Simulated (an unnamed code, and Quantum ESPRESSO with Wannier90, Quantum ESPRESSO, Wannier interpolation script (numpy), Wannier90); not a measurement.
## Do two codes agree on the Hall response of ZrNb?

The same cell of ZrNb goes through two programs. Which numbers are robust?

Program: unnamed code, and Quantum ESPRESSO with Wannier90. Level of theory: PBE, plane waves, spinors with spin–orbit coupling; Wannier interpolation. Results are calculated unless marked as measured.

**1. Set-up**

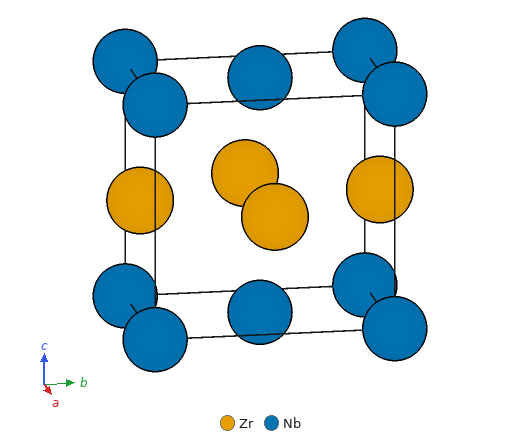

Start, viewed slightly off an axis; zirconium orange, niobium blue. This picture shows the conventional cell, with its axes. Some periodic images of atoms are drawn too.

Structure file:

```cif
data_structure
_symmetry_space_group_name_H-M 'Cmmm'
_symmetry_Int_Tables_number 65
_cell_length_a 3.4404
_cell_length_b 4.8791
_cell_length_c 4.8695
_cell_angle_alpha 90.000
_cell_angle_beta 90.000
_cell_angle_gamma 90.000
_cell_volume 81.74
loop_
_atom_site_label
_atom_site_type_symbol
_atom_site_symmetry_multiplicity
_atom_site_Wyckoff_symbol
_atom_site_fract_x
_atom_site_fract_y
_atom_site_fract_z
_atom_site_occupancy
Zr1 Zr 2 c 0.50000 0.00000 0.50000 1
Nb1 Nb 2 a 0.00000 0.00000 0.00000 1
```

The cell is taken from the Materials Project. The cell comes from a database of computed structures and need not be a phase that has been made.

**2. The state with spin–orbit coupling, the unnamed code**

A spin Hall current needs spin–orbit coupling here, so the states are spinors from the start. The run fixes the density and the energy scale for the windows of the Wannier step. A path through the zone is solved too, as a test for the model.

File input.yaml:

```yaml
crystal:
  lattice:
    - [1.720188, -2.439556, 0.0]
    - [1.720188, 2.439556, 0.0]
    - [0.0, 0.0, 4.869488]
  atoms:
    - { symbol: Zr, position: [0.5, 0.5, 0.5] }
    - { symbol: Nb, position: [0.0, 0.0, 0.0] }
kpoints:
  mp_grid: { grid: [7, 7, 5] }
  band_path:
    path:
      - [0.0, 0.0, 0.0]
      - [-0.5, 0.5, 0.0]
      - [-0.3742997492, 0.6257002508, 0.0]
      - [0.3742997492, 0.3742997492, 0.0]
      - [0.0, 0.0, 0.0]
      - [0.0, 0.0, 0.5]
    npoints: 15
scf:
  occupations: { method: fermi_dirac, width: 0.05 }
  n_extra_bands: 29
  max_iter: 120
hamiltonian:
  xc: pbe
  pseudopotentials: { kind: nc_fr }
magnetization:
  noncollinear: true
  spin_orbit: true
basis:
  ecutwfc: 890.0
output:
  write_bands: true
  eigenvalues: true
checkpoint:
  write: ck
```

Launch:

```bash
$ dft run input.yaml --threads 2 --pin off --max-ram 6144MiB --backend cpu --events-out ev --progress --plain --runs-dir out
```

Numbers of over 12 decimals in the logs are rounded to 6 here.

Log:

```text
Warning: basis.ecutwfc = 890 eV is below the records' recommended 1115.666836 eV, and the density's cutoff is lower with it unless basis.ecutrho_ratio is high enough to keep the records' density cutoff: compare with a run at a higher cutoff
scf.n_extra_bands = 29 over 25 filled bands (N_el = 25.0): the run solves 54 bands
Engine: dft, aarch64-unknown-linux-gnu
Pseudopotentials: kind: nc_fr
[...]
k-point 0: bands = [... 21 lower, 14.6526, 16.4854, 16.4854, 16.5370, 16.5370, 16.6595, 16.6595, 17.7762, ... 25 higher]
  k-point 1: bands = [... 21 lower, 14.7883, 16.4036, 16.4036, 16.4461, 16.4461, 16.8554, 16.8554, 17.0073, ... 25 higher]
  k-point 2: bands = [... 21 lower, 15.1288, 15.8077, 15.8077, 15.9466, 15.9466, 16.3942, 16.3942, 17.7673, ... 25 higher]
  k-point 47: bands = [... 21 lower, 13.8317, 14.9809, 14.9809, 16.1270, 16.1270, 17.4022, 17.4022, 17.9614, ... 25 higher]
[key lines of the parts left out:]
SCF converged after 9 iterations
Magnetization: |M| = 0.0000 μB,  M = (+0.0000, +0.0000, +0.0000) μB
Free energy (F): -3072.078957 eV
Fermi energy:    15.762300 eV
```

Elapsed: 42 s, on 2 threads of Arm Neoverse V2, shared host; peak memory 0.68 GiB; 83 s of CPU time.

Numbers from this step:

```
Fermi energy : 15.76 eV
```

The run, held to time reversal, converged; its Fermi energy lies at 15.76 eV on this program's zero.

The cutoff lies under the one recommended for these potentials, to save time; total energies need not be converged at it.

**3. Wannier functions**

Hall sums need up to millions of k-points, far too many to solve directly. Wannier functions carry the Hamiltonian from a coarse mesh to any point. States in the frozen window are kept exactly on the mesh, and the wide outer window gives the s and p orbitals states to project on.

Trial orbitals: Zr 5s, Zr 5p, Zr 4d, Nb 5s, Nb 5p and Nb 4d (36 spinor functions). The windows are counted from the Fermi energy of the run before: outer to 33.3 eV above it, frozen to 3.0 eV.

input.yaml, the sections that differ from step 2:

```yaml
kpoints:
  mp_grid: { grid: [7, 7, 5] }
checkpoint:
  read: ck
  post_process_only: true
output:
  wannier:
    kmesh: [5, 5, 3]
    projections:
      - { species: Zr, l: s, shell: 5 }
      - { species: Zr, l: p, shell: 5 }
      - { species: Zr, l: d, shell: 4 }
      - { species: Nb, l: s, shell: 5 }
      - { species: Nb, l: p, shell: 5 }
      - { species: Nb, l: d, shell: 4 }
    seedname: w
    disentanglement: { window: [10.05, 49.05], frozen_window: [10.05, 18.76] }
# crystal, scf, hamiltonian, magnetization, basis: as in step 2
```

Log:

```text
[...]
Zr: the file doesn't list 5p, so it is added from the neutral free atom
Nb: the file doesn't list 5p, so it is added from the neutral free atom
[...]
Crystal: 2 atoms, lattice volume = 40.870 Å³
Basis set: ecut = 890 eV, 2485 PW (Γ)
Bands: 54, of which v1, the nominal top of the filled ones, is band 25 counted from 1 (24 counted from 0)
Symmetry: 8 space group operations + 8 with time reversal
[...]
--- Band table (eV; the first three rows and the last of 48) ---
  k-point 0: bands = [... 21 lower, 14.6526, 16.4854, 16.4854, 16.5370, 16.5370, 16.6595, 16.6595, 17.7762, ... 25 higher]
  k-point 1: bands = [... 21 lower, 14.7883, 16.4036, 16.4036, 16.4461, 16.4461, 16.8554, 16.8554, 17.0073, ... 25 higher]
  k-point 2: bands = [... 21 lower, 15.1288, 15.8077, 15.8077, 15.9466, 15.9466, 16.3942, 16.3942, 17.7673, ... 25 higher]
  k-point 47: bands = [... 21 lower, 13.8317, 14.9809, 14.9809, 16.1270, 16.1270, 17.4022, 17.4022, 17.9614, ... 25 higher]
[key lines of the parts left out:]
Magnetization: |M| = 0.0000 μB,  M = (+0.0000, +0.0000, +0.0000) μB
Free energy (F): -3072.078957 eV
Fermi energy:    15.762300 eV
```

The job ended after 2.4 min (2 threads; peak memory 1.3 GiB; 4.8 min of CPU time).

The run warns that some states missed the solver's threshold; the test on the path below shows whether that reached the model.

The run wrote the overlaps, projections and energies for the next step.

**4. Interpolation on dense meshes**

Now the model is summed over the zone. Several meshes show the convergence; the finer ones use the symmetry of the state to skip equivalent points.

A script picks the subspace from the projections, lowers the spread by a short descent, and takes spin and orbital operators from the orthonormalised projections. Pairs of states closer than 0.02 eV are damped in the spin and orbital sums (the key broadening serves the optics alone). Meshes are rounded to multiples of the Wannier mesh, and the results are averaged over the point group, which imposes its zeros and equalities. The tops of the windows are set anew from the energies on the Wannier mesh. The key l_leaves_out drops the listed p shells from the orbital operator. 

File berry.in:

```
seed = w
model = projections
fermi_energy = 15.76230
temperature = 300
threads = 2
electrons = 9
meshes = 15 15 9  35 35 21  55 55 33
reduce_mesh = true
outer_window = 10.05 48.34
frozen_window = 10.05 18.76
subspace_iterations = 15
spread_steps = 150
start = atomic
l_leaves_out = 2 5  # p shells of the metals
broadening = 0.1
bands_file = bands.tsv
path = 0 0 0  -0.5 0.5 0  -0.37429975 0.62570025 0  0.37429975 0.37429975 0  0 0 0  0 0 0.5
check_window = 1.5
```

Launch:

```bash
$ python berry.py berry.in
```

Log:

```text
Wannier interpolation of Berry-phase quantities

 bands 86, functions 36, k-points 75 (5 5 3), neighbours 8
 states in the outer window: 60 to 68; frozen: 10 to 18
 subspace: Omega_I = 40.4026 A^2 after 15 iterations; least singular value of the projections 3.37e-02; spread descent 145 steps; share on the trial orbitals 0.9877
 total spread 49.1834 A^2
   n      centre (A)                     spread (A^2)
   1    1.7201    0.6687    3.0902     1.5365
   2    1.7201   -0.6688    1.7794     1.5365
   3    1.7201    0.6690    1.7794     1.5366
   4    1.7201   -0.6689    3.0901     1.5365
   5    2.6697    0.0000    2.4347     1.5258
   6    2.6697    0.0000    2.4348     1.5259
[...]
sums are averaged over 16 operations of the point group (8 with time reversal)
 Fermi level of the model for 9 electrons at 300 K: 15.7973 eV (+35 meV from the typed one)

 bands on the path within 1.5 eV of the Fermi level: miss against the run's own, r.m.s. 27.6 meV, largest 161 meV (1036 levels)
 model ready after 21 s

 anomalous Hall conductivity at the Fermi level (S/cm)
   mesh            T = 0: yz          zx          xy    |  T: yz          zx          xy       seconds   points summed
   15   15    9          0.0         0.0         0.0  |         0.0         0.0         0.0       2.9      2025
   35   35   21          0.0         0.0         0.0  |         0.0         0.0         0.0       6.4      4800
   55   55   33          0.0         0.0         0.0  |         0.0         0.0         0.0      21.2     16200
 mesh 15 15 9: spin Hall z:xy x:yz y:zx      10.3    -162.6     149.7; orbital    3675.3    3442.0    2829.7; Nernst   0.000   0.000   0.000
 mesh 35 35 21: spin Hall z:xy x:yz y:zx     -39.9    -138.2      -6.2; orbital    3405.4    3544.7    3046.3; Nernst   0.000   0.000   0.000
 mesh 55 55 33: spin Hall z:xy x:yz y:zx     -32.2    -153.6       4.3; orbital    3283.5    3513.5    3046.6; Nernst   0.000   0.000   0.000
 largest part removed by the averaging on the shifted mesh 15 15 9 (noise of model and mesh): ahc 54, shc 84, ohc 464

 at the Fermi level, T = 300 K: states below 8.998, density of states 3.988 /eV a cell
[...]
plasma energies xx yy zz (eV):    7.522    7.330    7.358
[...]
spin Hall conductivity ((hbar/e) S/cm); rows current, columns field
   x         0.0        0.0        0.0
             0.0        0.0     -153.6
             0.0      160.4        0.0
   y         0.0        0.0        5.2
             0.0        0.0        0.0
             4.3        0.0        0.0
   z         0.0      -32.2        0.0
            34.3        0.0        0.0
             0.0        0.0        0.0
 orbital (atom-centred) Hall conductivity ((hbar/e) S/cm); rows current, columns field
   x         0.0        0.0        0.0
             0.0        0.0     3513.5
             0.0    -3757.3        0.0
   y         0.0        0.0    -3497.3
             0.0        0.0        0.0
          3046.6        0.0        0.0
   z         0.0     3283.5        0.0
         -4873.1        0.0        0.0
             0.0        0.0        0.0
[...]
done after 52 s
```

It took 52 s on 2 threads; peak memory 0.42 GiB; 85 s of CPU time.

Counting electrons on the dense mesh moves the Fermi energy by +35 meV from the typed one; the mesh and smearing of the self-consistent run and the miss of the model all enter. All sums of the script use the moved value.

The model follows the run's bands within 1.5 eV of the Fermi energy to 28 meV r.m.s. and 161 meV at worst, inside the 50 and 400 meV that were set as limits.

On the meshes from coarse to fine the spin Hall component z:xy at 300 K reads 10, -40 and -32 (hbar/e) S/cm. The last step changes it by about 24 %, so the sum is not converged.

T = 300 K, mesh [55, 55, 33]. Spin Hall conductivity against shift of the Fermi energy, zero at the neutral filling; values in (hbar/e) S/cm:

```
shift of the Fermi energy (eV)   z:xy   x:yz   y:zx
                         -1.50    230    217    263
                         -1.25    343    279    322
                         -1.00   63.3     51    198
                         -0.75   -162   -126  -83.1
                         -0.50   -313   -333   -343
                         -0.25   -344   -380   -594
                          0.00  -32.2   -154   4.30
                          0.25   -321  -30.7   14.5
                          0.50   -196  -11.9  -75.3
                          0.75   -334   -264   -373
                          1.00   -269   -294   -414
                          1.25   -266   -200   -206
                          1.50   -181   -227   -173
```

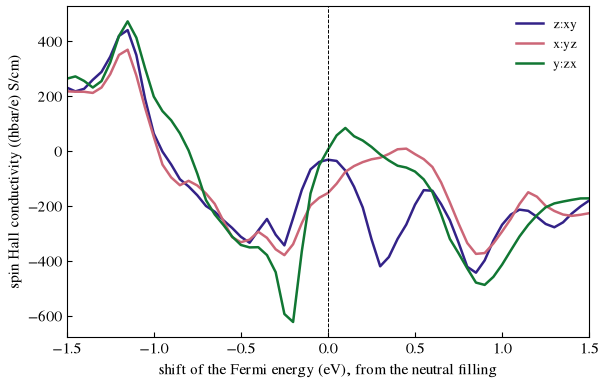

Spin Hall conductivity, plotted against shift of the Fermi energy.

**5. Self-consistent run, Quantum ESPRESSO**

The second program starts from the same cell.

File scf.in:

```
&control
  calculation = 'scf', prefix = 'w', outdir = './tmp', pseudo_dir = './pseudo'
/
&system
  ibrav = 0, nat = 2, ntyp = 2
  ecutwfc = 70
  occupations = 'smearing', smearing = 'fd', degauss = 0.003675
  nbnd = 55
  noncolin = .true., lspinorb = .true.
/
&electrons
  conv_thr = 1e-09, mixing_beta = 0.4, mixing_mode = 'plain', electron_maxstep = 100
/
CELL_PARAMETERS angstrom
 1.72018800 -2.43955600 0.00000000
 1.72018800 2.43955600 0.00000000
 0.00000000 0.00000000 4.86948800
ATOMIC_SPECIES
 Zr 1.0 Zr.upf
 Nb 1.0 Nb.upf
ATOMIC_POSITIONS crystal
 Zr 0.50000000 0.50000000 0.50000000
 Nb 0.00000000 0.00000000 0.00000000
K_POINTS automatic
 7 7 5 0 0 0
```

Launch:

```bash
$ OMP_NUM_THREADS=1 mpirun -n 2 pw.x -nk 2 -in scf.in > scf.out
```

Log:

```text
[excerpt: banner, timings and solver notes left out]
Program PWSCF v.7.5 starts
     bravais-lattice index     =            0
     lattice parameter (alat)  =       5.6409  a.u.
     unit-cell volume          =     275.8015 (a.u.)^3
     number of atoms/cell      =            2
     number of atomic types    =            2
     number of electrons       =        25.00
     number of Kohn-Sham states=           55
[...]
Called by electrons:
     Called by c_bands:
     Called by *egterg:
     Called by h_psi:
     General routines
     Parallel routines
=------------------------------------------------------------------------------=
   JOB DONE.
=------------------------------------------------------------------------------=
=------------------------------------------------------------------------------=
   JOB DONE.
=------------------------------------------------------------------------------=
[key lines of the parts left out:]
!    total energy              =    -225.79420408 Ry
the Fermi energy is    15.7629 ev
convergence has been achieved in  12 iterations
```

Numbers from this step:

| Item | Value |
| --- | --- |
| Fermi energy | 15.76 eV |

The run, held to time reversal, converged; its Fermi energy lies at 15.76 eV on this program's zero.

**6. Non-self-consistent run**

This interface needs every point of a uniform mesh, without symmetry, and many empty states for the outer window.

File nscf.in:

```
&control
  calculation = 'nscf', prefix = 'w', outdir = './tmp', pseudo_dir = './pseudo', verbosity = 'low'
/
&system
  ibrav = 0, nat = 2, ntyp = 2
  ecutwfc = 70
  occupations = 'smearing', smearing = 'fd', degauss = 0.003675
  nbnd = 90
  noncolin = .true., lspinorb = .true.
  nosym = .true., noinv = .true.
/
&electrons
  conv_thr = 1e-09, mixing_beta = 0.4, mixing_mode = 'plain', electron_maxstep = 100, diago_full_acc = .true.
/
CELL_PARAMETERS angstrom
 1.72018800 -2.43955600 0.00000000
 1.72018800 2.43955600 0.00000000
 0.00000000 0.00000000 4.86948800
ATOMIC_SPECIES
 Zr 1.0 Zr.upf
 Nb 1.0 Nb.upf
ATOMIC_POSITIONS crystal
 Zr 0.50000000 0.50000000 0.50000000
 Nb 0.00000000 0.00000000 0.00000000
K_POINTS crystal
75
 0.0000000000 0.0000000000 0.0000000000 0.01333333
 0.0000000000 0.0000000000 0.3333333333 0.01333333
 0.0000000000 0.0000000000 0.6666666667 0.01333333
 ... (the rest of the uniform mesh)
```

Launch:

```bash
$ OMP_NUM_THREADS=1 mpirun -n 2 pw.x -nk 2 -in nscf.in > nscf.out
```

Log:

```text
[excerpt: banner, timings and solver notes left out]
[banner, memory and clock lines left out]
     bravais-lattice index     =            0
     lattice parameter (alat)  =       5.6409  a.u.
     unit-cell volume          =     275.8015 (a.u.)^3
     number of atoms/cell      =            2
     number of atomic types    =            2
     number of electrons       =        25.00
     number of Kohn-Sham states=           90
     kinetic-energy cutoff     =      70.0000  Ry
     charge density cutoff     =     280.0000  Ry
[...]
36.6449  36.6449  38.1042  38.1042  39.7673  39.7673  40.3507  40.3507
    40.6531  40.6531  41.4890  41.4890  42.3240  42.3240  43.7631  43.7631
    45.1202  45.1202  45.9512  45.9512  46.2075  46.2075  46.3625  46.3625
    49.9614  49.9614  50.5321  50.5321  51.2641  51.2641  52.0292  52.0292
    52.9598  52.9598
     the Fermi energy is    15.8168 ev
     (compare with:    15.7629 eV, computed in scf)
     XML data file, pseudopotentials, collected wavefunctions
```

**7. Overlaps, projections and spin matrices**

Overlaps between neighbouring points give spreads and the position operator; the spin matrices serve the spin current.

File pw2wan.in:

```
&inputpp
  outdir = './tmp', prefix = 'w', seedname = 'w'
  write_mmn = .true., write_amn = .true., write_spn = .true., spn_formatted = .true.
/
```

Launch:

```bash
$ OMP_NUM_THREADS=1 mpirun -n 2 pw2wannier90.x -in pw2wan.in > pw2wannier90.out
```

Log:

```text
[excerpt: banner, timings and solver notes left out]
[banner, memory and clock lines left out]
     Reading nscf_save data
     ./tmp/w.save/
     IMPORTANT: XC functional enforced from input :
     Exchange-correlation= PBE
                           (   1   4   3   4   0   0   0)
     Any further DFT definition will be discarded
     Please, verify this is what you really want
     Reading collected, re-writing distributed wavefunctions
      Spin CASE ( non-collinear )
  Wannier mode is: standalone
  -----------------
  *** Reading nnkp
  -----------------
[...]
0.576269    0.000000    0.815648  1  1  1    1.000000
[... cut ...]
  *** Compute  A projections
  Number of local k points =       75
  AMN calculated
  ---------------
  *** Compute  M
  ---------------
  Number of local k points =       75
  MMN calculated
  ------------------
  *** Compute  Spin
  ------------------
  Number of local k points =       75
  SPIN calculated
  *** Orbital terms are not computed
  *** SHC terms are not computed
  ----------------
  *** Write bands
  ----------------
  *** Plot info is not printed
  *** Parity info is not printed
  ------------
  *** Stop pp
  ------------
     Internal routines:
     Internal routines:
```

**8. Wannier90**

The subspace is chosen for smoothness across the zone with the frozen states kept; with no localisation steps the functions are the projections of the trial orbitals on that subspace.

File w.win:

```
num_wann = 36
num_bands = 74
exclude_bands = 1-16
dis_win_max = 51.75
dis_froz_max = 18.76
dis_num_iter = 100
dis_conv_tol = 1e-7
dis_mix_ratio = 0.8
num_iter = 0
conv_tol = 1e-6
conv_window = 4
num_print_cycles = 50
guiding_centres = true
spinors = true
spn_formatted = true
write_u_matrices = true
begin projections
f=0.500000,0.500000,0.500000:s;p;d
f=0.000000,0.000000,0.000000:s;p;d
end projections
begin unit_cell_cart
ang
 1.72018800 -2.43955600 0.00000000
 1.72018800 2.43955600 0.00000000
 0.00000000 0.00000000 4.86948800
end unit_cell_cart
begin atoms_frac
Zr 0.50000000 0.50000000 0.50000000
Nb 0.00000000 0.00000000 0.00000000
end atoms_frac
mp_grid = 5 5 3
begin kpoints
 0.0000000000 0.0000000000 0.0000000000
 0.0000000000 0.0000000000 0.3333333333
 0.0000000000 0.0000000000 0.6666666667
 ... (the rest of the uniform mesh)
end kpoints
```

Launch:

```bash
$ OMP_NUM_THREADS=1 mpirun -n 2 wannier90.x w > wannier90.out
```

Log:

```text
[excerpt: banners, tables of k-points and intermediate centres left out]
                                    SYSTEM
                                    ------
                              Lattice Vectors (Ang)
                    a_1     1.720188  -2.439556   0.000000
                    a_2     1.720188   2.439556   0.000000
                    a_3     0.000000   0.000000   4.869488
                   Unit Cell Volume:      40.86956  (Ang^3)
                        Reciprocal-Space Vectors (Ang^-1)
                    b_1     1.826308  -1.287772   0.000000
[...]
 All done: wannier90 exiting
```

Hardware: 2 MPI ranks.

Wannier90's subspace iteration was stopped at its cap, which is common practice; the check of the interpolation is the first test of the model.

Read from the output:

- gauge-invariant spread: 37.88 Å²
- diagonal spread: 0.001186 Å²
- off-diagonal spread: 26.76 Å²
- total spread: 64.64 Å²

Interpolated by postw90 (geninterp) along a path through the zone, the model misses the run's bands near the Fermi energy by 29 meV r.m.s. (104 meV at most).

(Part 1 of 2 ends here.)

[Logs and program files are shortened in this print: banners, set-up blocks, solver, clock and traceback lines can be left out without a mark of their own.]

[Logs are printed without paths, hosts, clocks, repeated set-up lines and the standing remarks that a program may print on its own settings, such as how far it seeks lower states.]

[Hosts, paths, dates, database ids (printed as entryN), source tags and the programs' standing remarks are cut or masked in the printed files.]

[Where a cell is said to come from a database of computed structures, the database is the Materials Project.]

[Lattice constants of own cells that a recipe calls measured were typed without a cited source.]
